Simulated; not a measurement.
**Single-point calculation, with input and output: Ti19O20 (charge −2) (part 1 of 2)**

The run: single-point calculation of Ti19O20 (defect cell, 39 atoms in the cell, total charge −2). Method and program: DFT PBE, scalar-relativistic, plane waves, PAW, spin-polarised.

The structure derives from an entry of the Crystallography Open Database. Figures and captions count atoms from 1; the log counts them from 0 in places.

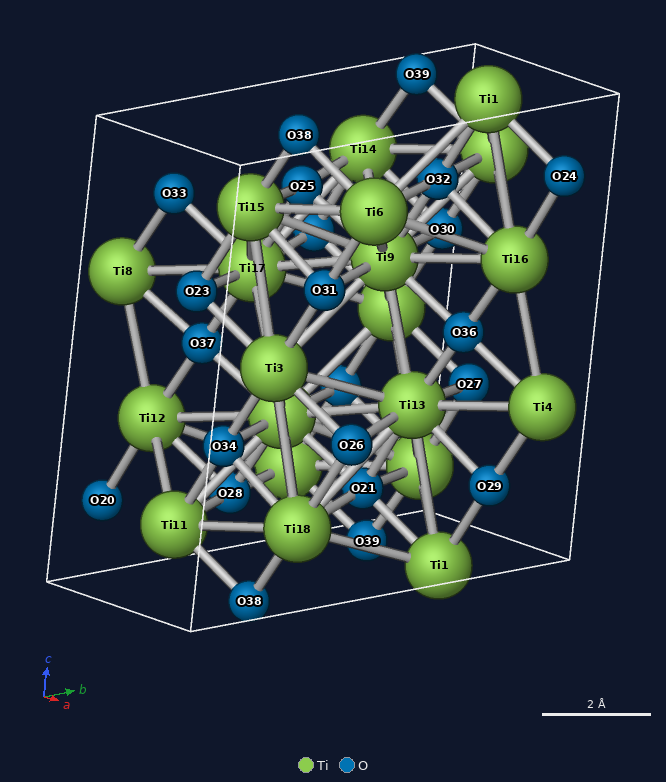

**Figure 1.** The input geometry (ball-and-stick view of the cell of the calculation, seen slightly off an axis; atoms are numbered from 1 in the order of the input). An atom can appear more than once, as a periodic image.

**Input**
```yaml
crystal:
  lattice:
    - [-1.763556, 4.142, 5.58309]
    - [-1.763556, -4.142, 5.58309]
    - [7.576444, 0.0, 5.58309]
  atoms:
    - { symbol: Ti, position: [0.7503651271, 0.7491466155, 0.0001533033] }
    - { symbol: Ti, position: [0.2501930265, 0.7492812364, 0.5001639491] }
    - { symbol: Ti, position: [0.750176516, 0.2493944477, 0.5001784645] }
    - { symbol: Ti, position: [0.9165527843, 0.9161578699, 0.3317409765] }
    - { symbol: Ti, position: [0.4185623883, 0.4173564216, 0.3383407983] }
    - { symbol: Ti, position: [0.9180028877, 0.4059211397, 0.8296215266] }
    - { symbol: Ti, position: [0.4069945803, 0.9178589491, 0.8295996207] }
    - { symbol: Ti, position: [0.0818927612, 0.08136458, 0.6620681042] }
    - { symbol: Ti, position: [0.583689354, 0.5825642505, 0.6686416923] }
    - { symbol: Ti, position: [0.093299979, 0.5810056222, 0.1706913547] }
    - { symbol: Ti, position: [0.5825418877, 0.0926891848, 0.1706365055] }
    - { symbol: Ti, position: [0.1688969851, 0.1680653607, 0.3434128948] }
    - { symbol: Ti, position: [0.6665843989, 0.6659178158, 0.3481767608] }
    - { symbol: Ti, position: [0.1778674988, 0.6564398847, 0.8466862048] }
    - { symbol: Ti, position: [0.6579722651, 0.1773430892, 0.8461320849] }
    - { symbol: Ti, position: [0.8336568546, 0.8326143764, 0.6523602771] }
    - { symbol: Ti, position: [0.3314629278, 0.3307250746, 0.6568884138] }
    - { symbol: Ti, position: [0.842370806, 0.3215914759, 0.1541990513] }
    - { symbol: Ti, position: [0.3225687911, 0.8423992619, 0.1535089449] }
    - { symbol: O, position: [0.0907192464, 0.0899238397, 0.1706994552], spin: 0.2 }
    - { symbol: O, position: [0.5883171126, 0.5878327174, 0.1728838216] }
    - { symbol: O, position: [0.0860201702, 0.5846237214, 0.6722044826] }
    - { symbol: O, position: [0.585355596, 0.0850547419, 0.6721446519] }
    - { symbol: O, position: [0.9120369757, 0.9108823505, 0.8274197722] }
    - { symbol: O, position: [0.4095316458, 0.4088290429, 0.8297733262], spin: 0.2 }
    - { symbol: O, position: [0.9150795963, 0.4136611316, 0.328242823] }
    - { symbol: O, position: [0.4143936936, 0.9142303223, 0.3280384631] }
    - { symbol: O, position: [0.3347598451, 0.3338253906, 0.1750261392], spin: 0.2 }
    - { symbol: O, position: [0.8313021639, 0.8304562514, 0.1676298429] }
    - { symbol: O, position: [0.3297897576, 0.8315310544, 0.6647332726] }
    - { symbol: O, position: [0.8330203399, 0.3295104759, 0.6639114237] }
    - { symbol: O, position: [0.6689085671, 0.6680896056, 0.8328735143] }
    - { symbol: O, position: [0.1656902881, 0.1649193141, 0.8253642998], spin: 0.2 }
    - { symbol: O, position: [0.6673895236, 0.1692119031, 0.3364044216] }
    - { symbol: O, position: [0.1707260045, 0.6673231013, 0.3354104852] }
    - { symbol: O, position: [0.750120984, 0.74939232, 0.5001917138] }
    - { symbol: O, position: [0.2501793035, 0.2494156225, 0.5001257404] }
    - { symbol: O, position: [0.7502259938, 0.2493652809, 0.0002271622] }
    - { symbol: O, position: [0.2501533809, 0.7493914974, 0.0001644622] }
magnetization:
  spin_polarized: true
total_charge: -2
basis:
  ecutwfc: 420
  fft_grid_basis: typed
kpoints:
  mp_grid: { grid: [2, 2, 2] }
hamiltonian:
  xc: pbe
  pseudopotentials: { kind: paw }
scf:
  occupations: { method: gaussian, width: 0.05 }
output:
  forces: true
  stress: false
  eigenvalues: true
  bader: true
  write_density: true
  volumetric_format: npy
  populations: true
```

Machine: 4 threads of Arm Neoverse N1, 24 GiB of memory available, shared host.

Command:
```bash
dft run input.yaml --threads 4 --pin off --max-ram 10240MiB --backend cpu --events-out ev --progress --plain --runs-dir out
```

**Log**
```
Engine: dft, aarch64-unknown-linux-gnu
Pseudopotentials: kind: paw
Pseudopotential: Ti, paw, valence charge 12, recommended cutoff 420 eV (normal), Ti.paw
Pseudopotential: O, paw, valence charge 6, recommended cutoff 420 eV (normal), O.paw
Functional definition: PBE
  parameter kappa = 0.804
  parameter beta = 0.06672455060314922
  exchange = pbe_x(kappa = kappa, mu = beta*pi^2/3)
  correlation = pbe_c(beta = beta)
Crystal: 39 atoms, lattice volume = 431.978 Å³
Basis set: ecut = 420 eV, 8403 PW (Γ), exchange–correlation on 96×96×128 points (8 copies of the dense FFT grid, shifted against one another)
Bands: 215, of which v1, the nominal top of the filled ones, is band 175 counted from 1 (174 counted from 0)
Symmetry: 1 space group operations
Space group: P1 (ITA 1), of the structure as read, at distance tolerance 7.6e-5 Å
Magnetic group: BNS 1.1 (UNI 1), of the structure as read, at distance tolerance 7.6e-5 Å
k-points: 8
Non-local potential: Ti, projectors of the file, l = 0: 3, l = 1: 2, l = 2: 3, l = 3: 1
Non-local potential: O, projectors of the file, l = 0: 2, l = 1: 2, l = 2: 1
PAW form: soft (Blöchl's): semilocal exchange-correlation on the pseudo side does not see the compensation charge
PAW one-centre angular grid: Ti, 590 points (default); XC on 64 Gauss nodes
PAW one-centre angular grid: O, 110 points (default); XC on 64 Gauss nodes
Initial density: superposition of atomic densities (chi_scale 0.1, normalization cell, long waves kept (reshape's long-wave potential 0.32 eV rms))
Starting moments: Σ|m| = 0.8 μB on 4 of 39 sites
Initial wavefunctions: pseudopotential atomic-orbital guess
Functional: x = pbe(κ = 0.804, μ = 0.2195149727645171), c = pbe(β = 0.06672455060314922)
SCF iter   1: F=—  HF=-58883.758450 eV  |F-HF|=—  |Δ(HF+E_count)|=         —  Δρ=7.26e-2 (↑7.26e-2 ↓6.93e-2)  dr2=2.06e2  dr2_m=8.64e-2  M=0.027 μB ∫|m|=0.227 μB  β_m=0.30  ethr=3.10e-3  ⟨swp⟩=6.6  Hψ=13545  notcnv=0  defer=2
Mixer restart at iter 1: flushing history
preconditioner: auto → Kerker (q_TF=auto, 2.634 Å⁻¹)  [metal: Δε(μ)=0.033 eV  Ē_g=8.408 eV  σ=0.050 eV  W_gap=0.36  n_scr=130 (ndim 8)  ℏωp=25.1 eV  f_vac=0.001  D(μ)=18.40/eV (n_scr^D=150)]
spin=Collinear: Kerker preconditioning applied to the charge; magnetization (m = ρ↑ − ρ↓) channel mixes plain (no charge-response kernel on spin).
SCF iter   2: F=—  HF=-58866.725460 eV  |F-HF|=—  |Δ(HF+E_count)|=    1.70e1  Δρ=3.15e-2 (↑3.15e-2 ↓2.92e-2)  dr2=3.35e1  dr2_m=5.54e-2  M=0.014 μB ∫|m|=0.139 μB  β_m=0.31  ethr=3.10e-3  ⟨swp⟩=3.1  Hψ=6836  notcnv=0  defer=464
SCF iter   3: F=—  HF=-58863.411069 eV  |F-HF|=—  |Δ(HF+E_count)|=    3.31e0  Δρ=1.77e-2 (↑1.77e-2 ↓1.75e-2)  dr2=2.09e1  dr2_m=2.94e-2  M=0.005 μB ∫|m|=0.101 μB  β_m=0.41  ethr=3.10e-3  ⟨swp⟩=2.4  Hψ=5774  notcnv=0  defer=466
SCF iter   4: F=—  HF=-58863.882133 eV  |F-HF|=—  |Δ(HF+E_count)|=   4.71e-1  Δρ=1.11e-2 (↑1.03e-2 ↓1.11e-2)  dr2=8.05e0  dr2_m=4.53e-3  M=-0.004 μB ∫|m|=0.051 μB  β_m=0.51  ethr=3.10e-3  ⟨swp⟩=2.0  Hψ=3918  notcnv=0  defer=466
SCF iter   5: F=—  HF=-58863.436840 eV  |F-HF|=—  |Δ(HF+E_count)|=   4.45e-1  Δρ=7.79e-3 (↑7.79e-3 ↓7.76e-3)  dr2=2.10e0  dr2_m=4.58e-4  M=-0.010 μB ∫|m|=0.015 μB  β_m=0.49  ethr=2.30e-3  ⟨swp⟩=2.6  Hψ=5280  notcnv=0  defer=466
SCF iter   6: F=—  HF=-58863.126052 eV  |F-HF|=—  |Δ(HF+E_count)|=   3.11e-1  Δρ=4.41e-3 (↑4.34e-3 ↓4.41e-3)  dr2=5.51e-1  dr2_m=6.80e-4  M=-0.011 μB ∫|m|=0.018 μB  β_m=0.63  ethr=6.00e-4  ⟨swp⟩=3.0  Hψ=4726  notcnv=0  defer=432
SCF iter   7: F=—  HF=-58863.294057 eV  |F-HF|=—  |Δ(HF+E_count)|=   1.68e-1  Δρ=3.51e-3 (↑3.51e-3 ↓3.49e-3)  dr2=4.25e-1  dr2_m=1.84e-4  M=-0.007 μB ∫|m|=0.013 μB  β_m=0.60  ethr=1.57e-4  ⟨swp⟩=2.0  Hψ=4632  notcnv=0  defer=432
SCF iter   8: F=—  HF=-58863.309044 eV  |F-HF|=—  |Δ(HF+E_count)|=   1.50e-2  Δρ=2.83e-3 (↑2.83e-3 ↓2.82e-3)  dr2=2.55e-1  dr2_m=6.06e-5  M=-0.006 μB ∫|m|=0.011 μB  β_m=0.51  ethr=1.21e-4  ⟨swp⟩=2.1  Hψ=4496  notcnv=0  defer=432
SCF iter   9: F=—  HF=-58863.303612 eV  |F-HF|=—  |Δ(HF+E_count)|=   5.43e-3  Δρ=9.81e-4 (↑9.81e-4 ↓9.71e-4)  dr2=3.14e-2  dr2_m=1.47e-5  M=-0.005 μB ∫|m|=0.009 μB  β_m=0.72  ethr=7.27e-5  ⟨swp⟩=2.0  Hψ=4106  notcnv=0  defer=432
SCF iter  10: F=—  HF=-58863.313830 eV  |F-HF|=—  |Δ(HF+E_count)|=   1.02e-2  Δρ=1.32e-3 (↑1.32e-3 ↓1.32e-3)  dr2=6.02e-2  dr2_m=4.33e-7  M=-0.004 μB ∫|m|=0.005 μB  β_m=0.57  ethr=8.97e-6  ⟨swp⟩=2.0  Hψ=4925  notcnv=0  defer=432
SCF iter  11: F=—  HF=-58863.311803 eV  |F-HF|=—  |Δ(HF+E_count)|=   2.03e-3  Δρ=4.32e-4 (↑4.32e-4 ↓4.29e-4)  dr2=6.23e-3  dr2_m=4.88e-7  M=-0.003 μB ∫|m|=0.004 μB  β_m=0.54  ethr=8.97e-6  ⟨swp⟩=2.0  Hψ=4534  notcnv=0  defer=432
SCF iter  12: F=—  HF=-58863.311790 eV  |F-HF|=—  |Δ(HF+E_count)|=   1.32e-5  Δρ=2.76e-4 (↑2.65e-4 ↓2.76e-4)  dr2=2.54e-3  dr2_m=2.39e-6  M=-0.003 μB ∫|m|=0.004 μB  β_m=0.49  ethr=1.78e-6  ⟨swp⟩=2.0  Hψ=4637  notcnv=0  defer=432
SCF iter  13: F=—  HF=-58863.312583 eV  |F-HF|=—  |Δ(HF+E_count)|=   7.93e-4  Δρ=1.33e-4 (↑1.23e-4 ↓1.33e-4)  dr2=3.43e-4  dr2_m=1.34e-6  M=-0.003 μB ∫|m|=0.004 μB  β_m=0.73  ethr=7.26e-7  ⟨swp⟩=2.0  Hψ=4327  notcnv=0  defer=432
SCF iter  14: F=—  HF=-58863.313020 eV  |F-HF|=—  |Δ(HF+E_count)|=   4.37e-4  Δρ=1.70e-4 (↑1.70e-4 ↓1.69e-4)  dr2=1.14e-3  dr2_m=1.87e-7  M=-0.003 μB ∫|m|=0.003 μB  β_m=0.58  ethr=9.80e-8  ⟨swp⟩=2.0  Hψ=4778  notcnv=0  defer=432  recentre
SCF iter  15: F=—  HF=-58863.312986 eV  |F-HF|=—  |Δ(HF+E_count)|=   3.40e-5  Δρ=5.94e-5 (↑5.94e-5 ↓5.85e-5)  dr2=1.45e-4  dr2_m=2.94e-8  M=-0.002 μB ∫|m|=0.003 μB  β_m=0.54  ethr=9.80e-8  ⟨swp⟩=2.0  Hψ=4430  notcnv=0  defer=432
SCF iter  16: F=—  HF=-58863.312979 eV  |F-HF|=—  |Δ(HF+E_count)|=   7.59e-6  Δρ=2.91e-5 (↑2.91e-5 ↓2.87e-5)  dr2=3.91e-5  dr2_m=9.23e-9  M=-0.002 μB ∫|m|=0.003 μB  β_m=0.69  ethr=4.15e-8  ⟨swp⟩=1.8  Hψ=3734  notcnv=0  defer=432
SCF iter  17: F=—  HF=-58863.313003 eV  |F-HF|=—  |Δ(HF+E_count)|=   2.39e-5  Δρ=3.72e-5 (↑3.72e-5 ↓3.69e-5)  dr2=5.80e-5  dr2_m=4.66e-9  M=-0.002 μB ∫|m|=0.002 μB  β_m=0.69  ethr=1.12e-8  ⟨swp⟩=2.0  Hψ=4492  notcnv=0  defer=432
SCF iter  18: F=—  HF=-58863.313002 eV  |F-HF|=—  |Δ(HF+E_count)|=   5.12e-7  Δρ=2.23e-5 (↑2.22e-5 ↓2.23e-5)  dr2=2.47e-5  dr2_m=4.41e-9  M=-0.002 μB ∫|m|=0.002 μB  β_m=0.61  ethr=1.12e-8  ⟨swp⟩=2.0  Hψ=4368  notcnv=0  defer=432
SCF iter  19: F=—  HF=-58863.313002 eV  |F-HF|=—  |Δ(HF+E_count)|=   5.37e-8  Δρ=1.57e-5 (↑1.57e-5 ↓1.57e-5)  dr2=1.01e-5  dr2_m=2.82e-9  M=-0.001 μB ∫|m|=0.002 μB  β_m=0.52  ethr=7.05e-9  ⟨swp⟩=2.0  Hψ=4161  notcnv=0  defer=432
SCF iter  20: F=—  HF=-58863.313001 eV  |F-HF|=—  |Δ(HF+E_count)|=   1.02e-6  Δρ=7.00e-6 (↑7.00e-6 ↓6.74e-6)  dr2=1.81e-6  dr2_m=2.00e-9  M=-0.001 μB ∫|m|=0.001 μB  β_m=0.56  ethr=2.87e-9  ⟨swp⟩=2.0  Hψ=3898  notcnv=0  defer=432
SCF iter  21: F=—  HF=-58863.313002 eV  |F-HF|=—  |Δ(HF+E_count)|=   4.91e-7  Δρ=7.98e-6 (↑7.87e-6 ↓7.98e-6)  dr2=2.01e-6  dr2_m=1.31e-9  M=-0.001 μB ∫|m|=0.001 μB  β_m=0.56  ethr=5.18e-10  ⟨swp⟩=2.0  Hψ=4527  notcnv=0  defer=432
SCF iter  22: F=—  HF=-58863.313002 eV  |F-HF|=—  |Δ(HF+E_count)|=   2.04e-8  Δρ=4.33e-6 (↑4.33e-6 ↓4.26e-6)  dr2=7.27e-7  dr2_m=1.17e-9  M=-0.001 μB ∫|m|=0.001 μB  β_m=0.48  ethr=5.18e-10  ⟨swp⟩=2.0  Hψ=3750  notcnv=0  defer=432
SCF iter  23: F=—  HF=-58863.313002 eV  |F-HF|=—  |Δ(HF+E_count)|=   1.88e-8  Δρ=2.14e-6 (↑2.06e-6 ↓2.14e-6)  dr2=1.16e-7  dr2_m=9.15e-10  M=-0.001 μB ∫|m|=0.001 μB  β_m=0.55  ethr=2.08e-10  ⟨swp⟩=2.0  Hψ=4278  notcnv=0  defer=432
SCF iter  24: F=—  HF=-58863.313002 eV  |F-HF|=—  |Δ(HF+E_count)|=  7.28e-10  Δρ=1.17e-6 (↑1.06e-6 ↓1.17e-6)  dr2=3.59e-8  dr2_m=7.43e-10  M=-0.001 μB ∫|m|=0.001 μB  β_m=0.68  ethr=2.86e-11  ⟨swp⟩=14.6  Hψ=14273  notcnv=0
SCF iter  25: F=—  HF=-58863.313002 eV  |F-HF|=—  |Δ(HF+E_count)|=   6.93e-9  Δρ=1.28e-6 (↑1.28e-6 ↓1.27e-6)  dr2=5.90e-8  dr2_m=5.56e-10  M=-0.001 μB ∫|m|=0.001 μB  β_m=0.58  ethr=1.03e-11  ⟨swp⟩=3.0  Hψ=7548  notcnv=0
SCF iter  26: F=—  HF=-58863.313002 eV  |F-HF|=—  |Δ(HF+E_count)|=  9.31e-10  Δρ=7.04e-7 (↑7.04e-7 ↓5.08e-7)  dr2=6.70e-9  dr2_m=3.90e-10  M=-0.001 μB ∫|m|=0.001 μB  β_m=0.62  ethr=1.03e-11  ⟨swp⟩=3.0  Hψ=7024  notcnv=0
SCF iter  27: F=-58863.313002 eV  HF=-58863.313002 eV  |F-HF|=4.73e-9  |Δ(HF+E_count)|=  5.38e-10  Δρ=5.81e-7 (↑4.95e-7 ↓5.81e-7)  dr2=6.11e-9  dr2_m=3.04e-10  M=-0.001 μB ∫|m|=0.001 μB  ethr=1.91e-12  ⟨swp⟩=2.0  Hψ=6308  notcnv=0
SCF 1 converged in 27 iterations: F = -58863.313002 eV  dr2 = 6.11e-9
  greatest PAW one-centre occupation: 0.999 electrons in one spin orbital (limit 2), on the Ti atom at site 11 (counted from 0), in its partial waves of l = 0
```

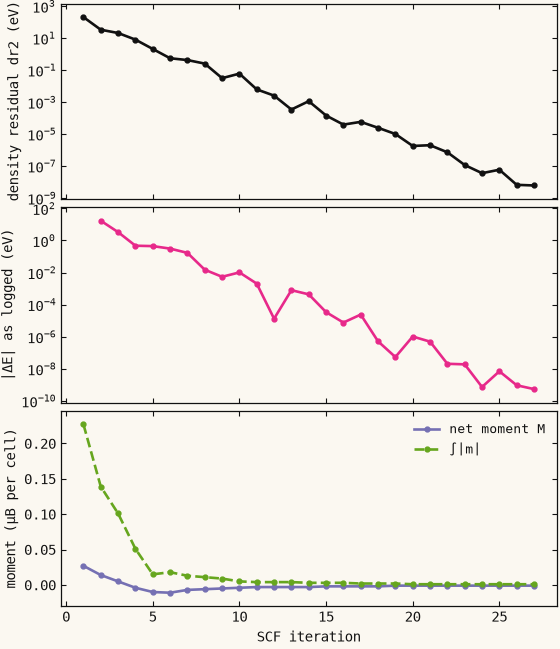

**Figure 2.** Convergence of the self-consistent field: density residual dr2, size of the energy change and magnetic moment against the SCF iteration. The residual comes down, with one marked jump up, by a factor of about 3, at step 14. The net moment stays at 0.0 μB per cell, and ∫|m| falls to zero.

```
WARN: the starting moments were not kept: the SCF closed with an absolute magnetisation of 6.0e-4 μB, where they sum to 0.8 μB in size (4 sites). That is at most 0.1 of that sum. Measured as dr2_m measures the in/out step, that magnetisation stands 1.4e-8 eV from none, at or under the dr2_threshold of 1.0e-7 eV: it is no larger than a step whose dr2_m would equal this threshold. The system may hold no moment; this SCF shows only that its start led to no more than that. To try another start: raise the starting moments (crystal.atoms[].spin, magnetization.per_species, magnetization.initial_magnetization, or on a non-collinear deck that types none of these the spinor_matrix: blocks that start its atoms; where the total moment is fixed, keep their sum and leave initial_magnetization as it is; typed ones take the place of any that the run laid by itself, positive ones on a crystal's lanthanoids without a Hubbard term where scf.initial_density.shell_occupations: [] is typed) or, if the notice of its spin-set hold's release reads "site moments contracting" or "site moments show no strong build", lengthen the hold (scf.mixing.spin_hold: { on: { confirm: 4 } }). Each may lead to a state that holds a moment. A second SCF, from the converged charge density, with the starting moments and any scf.initial_density.shell_occupations laid on it anew, would have followed, and was not run: the deck does not ask for one (magnetization.retry_lost_moments is false, the default). To let it run, set magnetization.retry_lost_moments: true and run the deck again, where that key's refused combinations let it; where memory then withholds it, that run's warning says so.
SCF converged after 27 iterations
Magnetization: -0.0005 μB (174.9997 up, 175.0003 down)
Absolute magnetization: 0.0006 μB (∫|ρ↑−ρ↓|, with the PAW one-centre terms)
Spin contamination: 0.0000 ħ² per cell (⟨S²⟩ above its minimum at these occupations)
Per-site moments (μB) at R_I (Å): [(1.4987205945504705e-5, 0.8491614832206695), (-4.2083743228503136e-6, 0.8498810888768149), (-3.502828324039462e-6, 0.8489273722237686), (-4.037488320779002e-6, 0.8573686781916899), (-9.936765040056463e-7, 0.8491435023324406), (-1.6573437922076787e-5, 0.8351785674615791), (-2.1301876634313695e-5, 0.8345968944801534), (-7.481637884028563e-7, 0.8492202566780725), (-4.138837464182291e-6, 0.8574716285005746), (-1.827209053932952e-5, 0.8350721435829388), (-1.976999148431481e-5, 0.8355756665219007), (-1.884889200660665e-5, 0.8239454793672752), (-2.5833936118476953e-5, 0.81538324081954), (-3.2420117191946764e-5, 0.8180635302463564), (-4.2702268734682895e-5, 0.8184783637827169), (-2.5115706238405474e-5, 0.815465169843132), (-1.889363162334009e-5, 0.824049872185661), (-4.095735981317652e-5, 0.8181971424622102), (-3.507724877429128e-5, 0.8179225098961526), (5.663213314134825e-7, 0.8236246501676034), (-3.2883870493169615e-7, 0.8491614832206695), (-1.1439704990894717e-6, 0.8559341583692645), (-1.0797633824511289e-6, 0.8562677819528125), (-3.458455268920762e-7, 0.8492396215766098), (5.411268281826316e-7, 0.8234008860072122), (-1.07949637414676e-6, 0.8559869157588235), (-1.1354274990302275e-6, 0.8559221017672225), (-8.659968109992607e-8, 0.8350721435829388), (-3.550906518368254e-7, 0.8607926813690042), (-1.7359910816950294e-6, 0.8499535922092416), (-1.579046666372032e-6, 0.8489273722237686), (-3.464714821798827e-7, 0.8605545726008059), (-6.88435061838727e-8, 0.8345968944801534), (-1.5996064570296382e-6, 0.8490860696359137), (-1.6944859287142423e-6, 0.8498810888768149), (1.439780646911569e-7, 0.81538324081954), (7.62392243958659e-7, 0.8239454793672752), (-2.995701151027387e-7, 0.8181971424622102), (-3.724988017029426e-7, 0.8179225098961526)]
Free energy (F): -58863.313002 eV
Harris-Foulkes:  -58863.313002 eV  (|F-HF|=4.73e-9)
Internal energy: -58863.286113 eV  (E = F + TS)
E sigma→0 (E₀):  -58863.299558 eV
Entropy (-TS):   -0.026888 eV (-0.689 meV/atom)
Fermi energy:    14.217910 eV
--- Per-component energies (eV) ---
  E_band       = -2768.804035
  E_kinetic    = 8768.569481
  E_local      = -22382.318179  (includes V_loc(G=0)·N_el)
  E_nonlocal   = 1114.794569
  E_hartree    = 8977.404145
  E_xc         = -3367.243545
  E_vxc        = -4254.700171  (∫ρ·V_xc dr)
  E_paw        = -23074.956793  (= ΣΔE_a)
  E_vpaw       = -3970.008904  (= ΣTr[D̂ρ^β])
  E_aug_tail   = 0.051206  (compensation charges beyond the density's cutoff)
  E_ewald      = -28899.586997
  E_smearing   = -0.026888  (= −TS)
  E_closure    = -0.000000  (closes the sum)
  E_deformation_potential = -43.617957  (in the stress; not in F)
  Σ components = -58863.313002   (vs F -58863.313002, Δ=0.00e0)
```

Cost: the run behind this (39 atoms in its input) took 5.6 min (wall time) on 4 threads of Arm Neoverse N1. The machine was shared, so the time is rough. The program was a development build.
